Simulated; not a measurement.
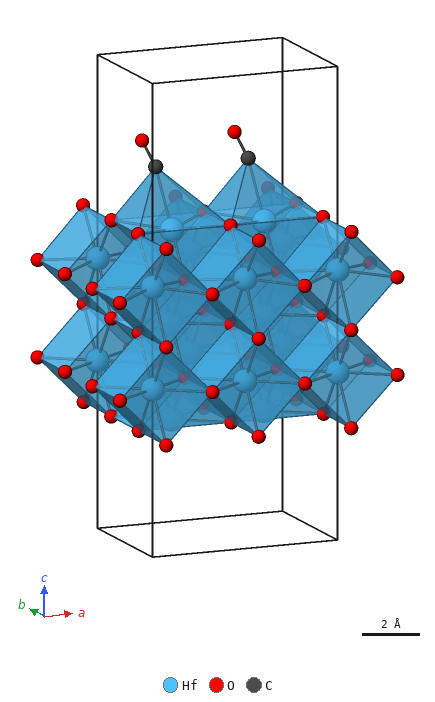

Fig. 1: The structure (polyhedral view of the 2 × 1 repeat of the cell, with the vacuum cut short, seen slightly off an axis; polyhedra are completed across the faces of the cell). An atom can appear more than once, as a periodic image.

**Hf₅CO₁₁: single-point calculation**

The run: single-point calculation of Hf₅CO₁₁ (slab, 17 atoms in the cell). Method and program: DFT, PBEsol, plane waves, PAW, no spin polarisation.

The structure derives from an entry of the Crystallography Open Database. Figures and captions count atoms from 1; the log counts them from 0 in places.

The input
```yaml
crystal:
  lattice:
    - [3.5665804225, 0.0, 0.0]
    - [0.0, 5.0439064047, 0.0]
    - [0.0, 0.0, 27.2831608449]
  atoms:
    - { symbol: Hf, position: [0.5, 0.5, 0.3115474797] }
    - { symbol: O, position: [0.0, 0.75, 0.3115474797] }
    - { symbol: O, position: [0.0, 0.25, 0.3115474797] }
    - { symbol: Hf, position: [0.0, 0.0, 0.3769097822] }
    - { symbol: O, position: [0.5, 0.25, 0.3769097822] }
    - { symbol: O, position: [0.5, 0.75, 0.3769097822] }
    - { symbol: Hf, position: [0.4999854428, 0.5, 0.4404008814] }
    - { symbol: O, position: [3.67406e-05, 0.7495343225, 0.4425399792] }
    - { symbol: O, position: [3.67406e-05, 0.2504656775, 0.4425399792] }
    - { symbol: Hf, position: [0.0003295793, 0.0, 0.5132889914] }
    - { symbol: O, position: [0.4999910848, 0.2464572075, 0.507293292] }
    - { symbol: O, position: [0.4999910848, 0.7535427925, 0.507293292] }
    - { symbol: Hf, position: [0.5054629064, 0.5, 0.5651494204] }
    - { symbol: O, position: [-0.0021319227, 0.7414025325, 0.5741290569] }
    - { symbol: O, position: [-0.0021319227, 0.2585974675, 0.5741290569] }
    - { symbol: C, position: [0.3319891845, 0.5, 0.6508905763] }
    - { symbol: O, position: [0.1849320611, 0.5, 0.6877338625] }
basis:
  ecutwfc: 420
  ecutrho_ratio: 4
kpoints:
  mp_grid: { grid: [8, 5, 1] }
hamiltonian:
  xc: pbesol
scf:
  occupations: { method: gaussian, width: 0.05 }
output:
  forces: true
  eigenvalues: true
efield:
  axis: 3
  dipole_correction: true
  ramp_width: 0.04
```

Hardware: 2 threads of AMD EPYC (Zen 5), 32 GiB of memory available, shared host.

Launch command:
```bash
dft run input.yaml --threads 2 --pin off --max-ram 5120MiB --backend cpu --events-out ev --progress --plain --runs-dir out
```

Output
```
Engine: dft, x86_64-unknown-linux-gnu
Pseudopotentials: kind: paw
Pseudopotential: Hf, paw, valence charge 26, recommended cutoff 420 eV (normal), Hf.paw
Pseudopotential: O, paw, valence charge 6, recommended cutoff 420 eV (normal), O.paw
Pseudopotential: C, paw, valence charge 4, recommended cutoff 420 eV (normal), C.paw
Functional definition: PBEsol
  exchange = pbesol_x
  correlation = pbesol_c
Crystal: 17 atoms, lattice volume = 490.810 Å³
Basis set: ecut = 420 eV, 9573 PW (Γ), exchange–correlation on 48×72×384 points (8 copies of the dense FFT grid, shifted against one another)
Bands: 120, of which v1, the nominal top of the filled ones, is band 100 counted from 1 (99 counted from 0)
Symmetry: 2 space group operations
Space group: Pm (ITA 6), of the structure as read, at distance tolerance 7.9e-5 Å
k-points: 15 of 40 (time reversal used)
Non-local potential: Hf, projectors of the file, l = 0: 3, l = 1: 2, l = 2: 2, l = 3: 3
Non-local potential: O, projectors of the file, l = 0: 2, l = 1: 2, l = 2: 1
Non-local potential: C, projectors of the file, l = 0: 2, l = 1: 2, l = 2: 1
PAW form: soft (Blöchl's): semilocal exchange-correlation on the pseudo side does not see the compensation charge
PAW frozen core: Hf, regenerated for the run's functional, and the local potential with it (the file was generated under x = pbe(κ = 0.804, μ = 0.2195149727645171), c = pbe(β = 0.06672455060314922))
PAW frozen core: O, regenerated for the run's functional, and the local potential with it (the file was generated under x = pbe(κ = 0.804, μ = 0.2195149727645171), c = pbe(β = 0.06672455060314922))
PAW frozen core: C, regenerated for the run's functional, and the local potential with it (the file was generated under x = pbe(κ = 0.804, μ = 0.2195149727645171), c = pbe(β = 0.06672455060314922))
PAW one-centre angular grid: Hf, 590 points (default); XC on 64 Gauss nodes
PAW one-centre angular grid: O, 110 points (default); XC on 64 Gauss nodes
PAW one-centre angular grid: C, 110 points (default); XC on 64 Gauss nodes
Initial density: superposition of atomic densities (neutral atoms: chi_scale 0, normalization atom), corrected by the library's trained network
Initial wavefunctions: pseudopotential atomic-orbital guess
Functional: x = pbesol(κ = 0.804, μ = 0.12345679012345678), c = pbesol(β = 0.046)
SCF iter   1: F=—  HF=-84427.309062 eV  |F-HF|=—  |Δ(HF+E_count)|=         —  Δρ=9.30e-3  dr2=5.39e-1  ethr=1.77e-3  p=-0.207 e·Å  D=-7.65e-2 V/Å  ΔV_dip=2.09 eV  dr2_dipole=9.09e-2  V_vac-E_F(+/−)=5.06/2.98 eV  ⟨swp⟩=6.7  Hψ=6804  notcnv=0  defer=63
efield: sawtooth ramp at fractional position 0.9796 (placed from the atoms, in the widest stretch of the axis that holds none; the zero of the levels goes with the place), width 0.0400; the density the first Hamiltonian is built on has a dipole p = -0.207 e·Å; the dipole correction subtracts the counter field D = -7.65e-2 V/Å, which shifts the + side's vacuum level by +2.09 eV against the − side's; the planar-averaged density in the ramp window peaks in size at 1.1e-5 e/Å³
preconditioner: auto → Resta (q_TF=auto, 2.349 Å⁻¹)  ε∞=2.9  [insulator: Δε(μ)=1.505 eV  Ē_g=16.925 eV  σ=0.050 eV  W_gap=1.00  n_scr=116 (ndim 8)  ℏωp=23.1 eV  f_vac=0.596  D(μ)=0.00/eV (n_scr^D=0)  ε∞_Penn≈2.9  vacuum switching on, ρ_ref=2.1e-2 e/Å³]
SCF iter   2: F=—  HF=-84427.183714 eV  |F-HF|=—  |Δ(HF+E_count)|=   1.25e-1  Δρ=4.30e-3  dr2=8.32e-2  ethr=2.69e-4  p=-0.048 e·Å  D=-1.78e-2 V/Å  ΔV_dip=0.48 eV  dr2_dipole=2.41e-3  V_vac-E_F(+/−)=3.64/3.15 eV  ⟨swp⟩=3.0  Hψ=3462  notcnv=0  defer=199
SCF iter   3: F=—  HF=-84427.168589 eV  |F-HF|=—  |Δ(HF+E_count)|=   1.51e-2  Δρ=1.59e-3  dr2=1.32e-2  ethr=4.16e-5  p=-0.068 e·Å  D=-2.52e-2 V/Å  ΔV_dip=0.69 eV  dr2_dipole=3.99e-4  V_vac-E_F(+/−)=3.65/2.96 eV  ⟨swp⟩=2.1  Hψ=3374  notcnv=0  defer=198
SCF iter   4: F=—  HF=-84427.167250 eV  |F-HF|=—  |Δ(HF+E_count)|=   1.34e-3  Δρ=8.48e-4  dr2=2.98e-3  ethr=6.62e-6  p=-0.058 e·Å  D=-2.13e-2 V/Å  ΔV_dip=0.58 eV  dr2_dipole=6.37e-6  V_vac-E_F(+/−)=3.48/2.90 eV  ⟨swp⟩=2.0  Hψ=2832  notcnv=0  defer=198
SCF iter   5: F=—  HF=-84427.167198 eV  |F-HF|=—  |Δ(HF+E_count)|=   5.20e-5  Δρ=2.88e-4  dr2=3.88e-4  ethr=1.49e-6  p=-0.056 e·Å  D=-2.06e-2 V/Å  ΔV_dip=0.56 eV  dr2_dipole=3.29e-7  V_vac-E_F(+/−)=3.43/2.87 eV  ⟨swp⟩=2.1  Hψ=3248  notcnv=0  defer=196
SCF iter   6: F=—  HF=-84427.167238 eV  |F-HF|=—  |Δ(HF+E_count)|=   4.07e-5  Δρ=9.76e-5  dr2=4.24e-5  ethr=1.94e-7  p=-0.055 e·Å  D=-2.04e-2 V/Å  ΔV_dip=0.56 eV  dr2_dipole=1.32e-6  V_vac-E_F(+/−)=3.41/2.85 eV  ⟨swp⟩=2.0  Hψ=2794  notcnv=0  defer=196
SCF iter   7: F=—  HF=-84427.167334 eV  |F-HF|=—  |Δ(HF+E_count)|=   9.53e-5  Δρ=3.95e-5  dr2=6.74e-6  ethr=2.12e-8  p=-0.056 e·Å  D=-2.08e-2 V/Å  ΔV_dip=0.57 eV  dr2_dipole=2.66e-9  V_vac-E_F(+/−)=3.41/2.84 eV  ⟨swp⟩=2.0  Hψ=3027  notcnv=0  defer=196
SCF iter   8: F=—  HF=-84427.167337 eV  |F-HF|=—  |Δ(HF+E_count)|=   2.94e-6  Δρ=1.66e-5  dr2=1.52e-6  ethr=3.37e-9  p=-0.057 e·Å  D=-2.09e-2 V/Å  ΔV_dip=0.57 eV  dr2_dipole=3.81e-9  V_vac-E_F(+/−)=3.41/2.84 eV  ⟨swp⟩=2.1  Hψ=3054  notcnv=0  defer=196
SCF iter   9: F=—  HF=-84427.167337 eV  |F-HF|=—  |Δ(HF+E_count)|=   7.76e-7  Δρ=7.13e-6  dr2=2.57e-7  ethr=7.60e-10  p=-0.057 e·Å  D=-2.09e-2 V/Å  ΔV_dip=0.57 eV  dr2_dipole=1.23e-8  V_vac-E_F(+/−)=3.41/2.84 eV  ⟨swp⟩=3.0  Hψ=2840  notcnv=0  defer=196
SCF iter  10: F=-84427.167337 eV  HF=-84427.167337 eV  |F-HF|=4.22e-9  |Δ(HF+E_count)|=   8.80e-8  Δρ=2.36e-6  dr2=2.49e-8  ethr=5.00e-11  p=-0.057 e·Å  D=-2.09e-2 V/Å  ΔV_dip=0.57 eV  dr2_dipole=3.96e-10  V_vac-E_F(+/−)=3.41/2.84 eV  ⟨swp⟩=16.7  Hψ=9901  notcnv=0
SCF 1 converged in 10 iterations: F = -84427.167337 eV  dr2 = 2.49e-8
  greatest PAW one-centre occupation: 0.999 electrons in one spin orbital (limit 2), on the Hf atom at site 3 (counted from 0), in its partial waves of l = 3
```

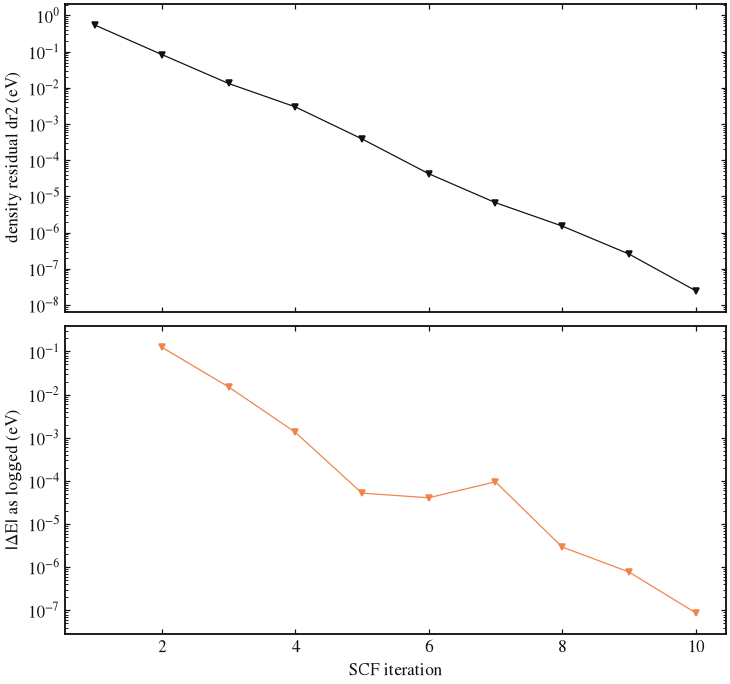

Fig. 2: Convergence of the self-consistent field: density residual dr2 and size of the energy change against the SCF iteration. The residual falls at every step.

```
SCF converged after 10 iterations
Free energy (F): -84427.167337 eV
Harris-Foulkes:  -84427.167337 eV  (|F-HF|=4.22e-9)
Internal energy: -84427.167337 eV  (E = F + TS)
E sigma→0 (E₀):  -84427.167337 eV
Fermi energy:    4.021243 eV
Dipole field:    D = -0.020906 V/Å  (p = -0.056705 e·Å, saw-weighted, corrected)
Work function:   Φ+ = 3.4068 eV   Φ− = 2.8364 eV
Levels:          The Fermi level and band energies are counted from a zero that moves with the ramp; work functions are not
--- Per-component energies (eV) ---
  E_band       = -2374.011336
  E_kinetic    = 4100.801708
  E_local      = -412848.475643  (includes V_loc(G=0)·N_el)
  E_nonlocal   = -5627.112220
  E_hartree    = 203847.445199
  E_xc         = -2329.547317
  E_vxc        = -2407.193120  (∫ρ·V_xc dr)
  E_paw        = -35800.515892  (= ΣΔE_a)
  E_vpaw       = 6718.337052  (= ΣTr[D̂ρ^β])
  E_aug_tail   = 0.027081  (compensation charges beyond the density's cutoff)
  E_efield     = 0.000593  (sawtooth field / dipole correction)
  E_vefield    = -5.280240  (∫n·V_field dr)
  E_ewald      = 164223.544427
  E_core_change = 6.664725  (= ΣΔE_core)
  E_smearing   = -0.000000  (= −TS)
  E_closure    = 0.000000  (closes the sum)
  Σ components = -84427.167337   (vs F -84427.167337, Δ=0.00e0)
--- Forces (eV/Å), atoms counted from 1 ---
  atom   1  Hf    -0.00004444    -0.00000000     4.24296403
  atom   2  O      0.00014476    -1.10200799    -1.01735674
  atom   3  O      0.00014476     1.10200799    -1.01735674
  atom   4  Hf    -0.00015591    -0.00000000    -0.95492631
  atom   5  O      0.00072411     0.47753360    -0.62372453
  atom   6  O      0.00072411    -0.47753360    -0.62372453
  atom   7  Hf    -0.00095117    -0.00000000    -0.00680566
  atom   8  O      0.00029924     0.00097004    -0.00328390
  atom   9  O      0.00029924    -0.00097004    -0.00328390
  atom  10  Hf    -0.00762744     0.00000000     0.00821429
  atom  11  O      0.00403256    -0.00364812     0.00072023
  atom  12  O      0.00403256     0.00364812     0.00072023
  atom  13  Hf    -0.00248798    -0.00000000    -0.00375552
  atom  14  O      0.00112216     0.00199478    -0.00106050
  atom  15  O      0.00112216    -0.00199478    -0.00106050
  atom  16  C     -0.00011635    -0.00000000     0.00117410
  atom  17  O     -0.00123653     0.00000000     0.00250943
  max |Σ_I F_I| component: 3.65e-5 eV/Å
--- Band table (eV; the first three rows and the last of 15) ---
  k-point 0: bands = ["-59.0970", "-58.4082", "-58.3943", "-58.3268", "-58.2683", "-28.0214", "-27.7671", "-27.4700", "-27.4510", "-27.3909", "-27.2492", "-27.1796", "-27.1290", "-27.1003", "-27.0029", "-26.9950", "-26.9527", "-26.9405", "-26.9275", "-26.8539", "-22.0165", "-16.1353", "-15.5191", "-14.5375", "-14.4715", "-14.3133", "-14.2376", "-14.0450", "-13.5295", "-13.2169", "-12.8875", "-9.0967", "-9.0799", "-9.0518", "-9.0120", "-8.9993", "-8.9064", "-8.8441", "-8.3089", "-8.3058", "-8.3019", "-8.2832", "-8.2822", "-8.2742", "-8.2730", "-8.2709", "-8.2696", "-8.2647", "-8.2567", "-8.2495", "-8.2323", "-8.2307", "-8.2176", "-8.2139", "-8.1955", "-8.1920", "-8.1791", "-8.1632", "-8.1539", "-8.1436", "-8.1336", "-8.1305", "-8.1299", "-8.1152", "-8.0752", "-8.0100", "-6.9355", "-4.6660", "-4.4366", "-4.0761", "-3.4623", "-3.0510", "-2.8987", "-2.7517", "-2.4969", "-2.2956", "-2.1095", "-2.0235", "-1.4396", "-1.2103", "-1.1122", "-1.0863", "-0.9294", "-0.7253", "-0.2214", "-0.0265", "0.3293", "0.4650", "0.5988", "0.6280", "0.8231", "1.1005", "1.3473", "1.4007", "1.4837", "1.6048", "1.7514", "2.3915", "2.9262", "3.3071", "4.7354", "4.9978", "5.0651", "6.1743", "6.3462", "6.5332", "6.7125", "6.7830", "6.9217", "6.9420", "7.1269", "7.2445", "7.3642", "7.7882", "7.8989", "8.0438", "8.3143", "8.5871", "8.7868", "9.1402"]
  k-point 1: bands = ["-59.0970", "-58.4074", "-58.3945", "-58.3272", "-58.2684", "-28.0251", "-27.7632", "-27.4840", "-27.4502", "-27.3570", "-27.2736", "-27.1727", "-27.1227", "-27.0980", "-27.0053", "-26.9975", "-26.9686", "-26.9351", "-26.9245", "-26.8590", "-22.0163", "-15.9813", "-15.4709", "-14.6520", "-14.5011", "-14.3441", "-14.2481", "-13.9785", "-13.5448", "-13.3051", "-12.9935", "-9.0966", "-9.0815", "-9.0517", "-9.0113", "-8.9992", "-8.9063", "-8.8491", "-8.3062", "-8.3055", "-8.2982", "-8.2832", "-8.2812", "-8.2752", "-8.2741", "-8.2721", "-8.2690", "-8.2612", "-8.2520", "-8.2498", "-8.2338", "-8.2308", "-8.2234", "-8.2172", "-8.1941", "-8.1903", "-8.1813", "-8.1626", "-8.1511", "-8.1441", "-8.1403", "-8.1311", "-8.1291", "-8.1153", "-8.0841", "-8.0369", "-6.9330", "-4.6789", "-4.4245", "-3.7746", "-3.2739", "-2.8892", "-2.8076", "-2.4668", "-2.4176", "-2.3049", "-1.9234", "-1.7639", "-1.4515", "-1.4398", "-1.2577", "-1.1287", "-1.0307", "-0.8589", "-0.1525", "0.2349", "0.3074", "0.4806", "0.6125", "0.8157", "0.9621", "0.9917", "1.0928", "1.1836", "1.3469", "1.6637", "1.6776", "1.8332", "2.3266", "2.6900", "4.7702", "4.9118", "5.2026", "6.3671", "6.3845", "6.6483", "6.8783", "6.9228", "7.0514", "7.0940", "7.2237", "7.3560", "7.4229", "7.7763", "7.8089", "8.1372", "8.3022", "8.6901", "9.0100", "9.3491"]
  k-point 2: bands = ["-59.0970", "-58.4060", "-58.3950", "-58.3280", "-58.2686", "-28.0307", "-27.7578", "-27.4981", "-27.4489", "-27.3034", "-27.2808", "-27.2021", "-27.1118", "-27.1058", "-27.0193", "-26.9839", "-26.9718", "-26.9529", "-26.9108", "-26.8675", "-22.0160", "-15.5996", "-15.3603", "-14.9976", "-14.6376", "-14.4273", "-14.0760", "-13.8583", "-13.6618", "-13.4208", "-13.1788", "-9.0963", "-9.0838", "-9.0515", "-9.0102", "-8.9990", "-8.9062", "-8.8568", "-8.3069", "-8.2992", "-8.2911", "-8.2832", "-8.2809", "-8.2765", "-8.2741", "-8.2721", "-8.2700", "-8.2555", "-8.2501", "-8.2484", "-8.2390", "-8.2302", "-8.2275", "-8.2159", "-8.1955", "-8.1874", "-8.1872", "-8.1615", "-8.1492", "-8.1467", "-8.1451", "-8.1317", "-8.1281", "-8.1157", "-8.1002", "-8.0770", "-6.9293", "-4.6989", "-4.4167", "-3.4518", "-2.5802", "-2.5593", "-2.4723", "-2.2805", "-2.1367", "-1.9663", "-1.9558", "-1.8911", "-1.5108", "-1.4348", "-1.2974", "-1.0137", "-0.7390", "-0.6334", "-0.4356", "-0.2505", "0.0073", "0.3171", "0.5851", "0.7200", "0.7470", "0.9493", "1.0850", "1.1797", "1.2938", "1.3469", "1.3825", "1.5414", "1.7689", "1.8474", "4.7894", "4.8401", "5.4118", "6.4329", "6.6501", "6.8187", "7.0420", "7.1393", "7.2066", "7.2402", "7.3718", "7.4101", "7.7645", "7.8206", "7.9294", "8.0577", "8.6657", "8.8179", "8.9717", "9.1398"]
  k-point 14: bands = ["-59.0922", "-58.4004", "-58.3900", "-58.3229", "-58.2633", "-28.0079", "-27.7151", "-27.7055", "-27.5192", "-27.3660", "-27.3545", "-27.2767", "-27.2603", "-27.1449", "-27.0911", "-27.0593", "-27.0409", "-26.9897", "-26.9630", "-26.9283", "-21.9796", "-15.2038", "-14.8101", "-14.6685", "-14.4390", "-14.3500", "-13.8628", "-13.8091", "-13.6094", "-13.5054", "-13.1674", "-9.0932", "-9.0893", "-9.0215", "-9.0081", "-8.9986", "-8.9213", "-8.9142", "-8.3054", "-8.3047", "-8.2974", "-8.2791", "-8.2775", "-8.2724", "-8.2700", "-8.2667", "-8.2653", "-8.2589", "-8.2504", "-8.2497", "-8.2470", "-8.2352", "-8.2338", "-8.2245", "-8.1955", "-8.1946", "-8.1788", "-8.1658", "-8.1644", "-8.1613", "-8.1595", "-8.1424", "-8.1357", "-8.1207", "-8.1108", "-8.1062", "-6.9810", "-4.9344", "-4.5937", "-3.3258", "-2.9774", "-2.8512", "-2.3171", "-2.3032", "-2.2249", "-2.0600", "-1.9293", "-1.5297", "-1.3841", "-1.1658", "-0.9661", "-0.8478", "-0.6793", "-0.5014", "-0.1423", "-0.0407", "0.1268", "0.5422", "0.6968", "0.7482", "0.8442", "0.8883", "1.0225", "1.0588", "1.2214", "1.3813", "1.5542", "1.5687", "1.8120", "2.1779", "4.8282", "5.0849", "6.1717", "6.8172", "6.8189", "6.9213", "7.0817", "7.1112", "7.3596", "7.3763", "7.6573", "7.7219", "7.8092", "7.9355", "9.2421", "9.4619", "9.5060", "9.5929", "9.6432", "9.7886"]
```

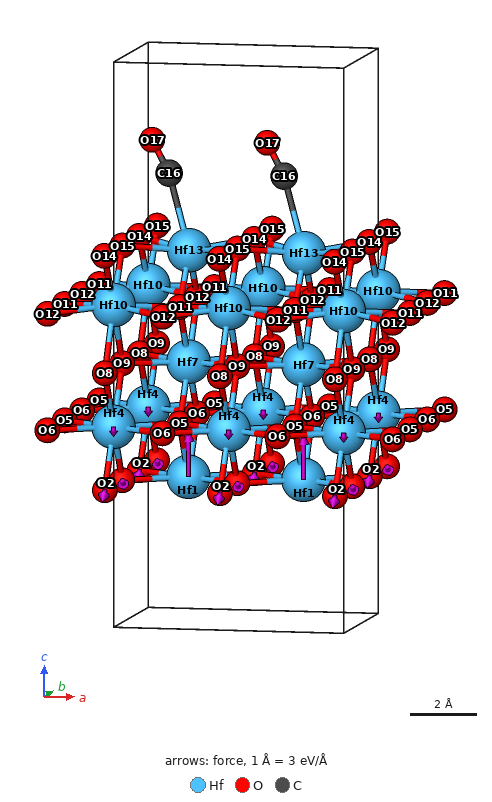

Fig. 3: Forces on the atoms as pink arrows (ball-and-stick view of the 2 × 1 repeat of the cell, with the vacuum cut short, seen slightly off an axis; bonded neighbours outside the cell are drawn too; atoms are numbered from 1 in the order of the input); the smallest are left out. The largest act on Hf1 (4.24 eV/Å); O2, O3 (1.50 eV/Å). The geometry is not a stationary point of this energy.

Results in brief

```csv
quantity,value
outcome,converged
electrons treated,200
free energy,−84427.1673 eV
Fermi energy,4.021 eV
gap on the k-point mesh,1.43 eV
largest force (length of the vector),4.243 eV/Å
wall time,25 s (CPU time 49 s)
peak memory,1.4 GiB
```

Notes

Settings chosen away from the usual ones: basis.ecutrho_ratio set to 4. Spin–orbit coupling is left out, which matters for Hf.
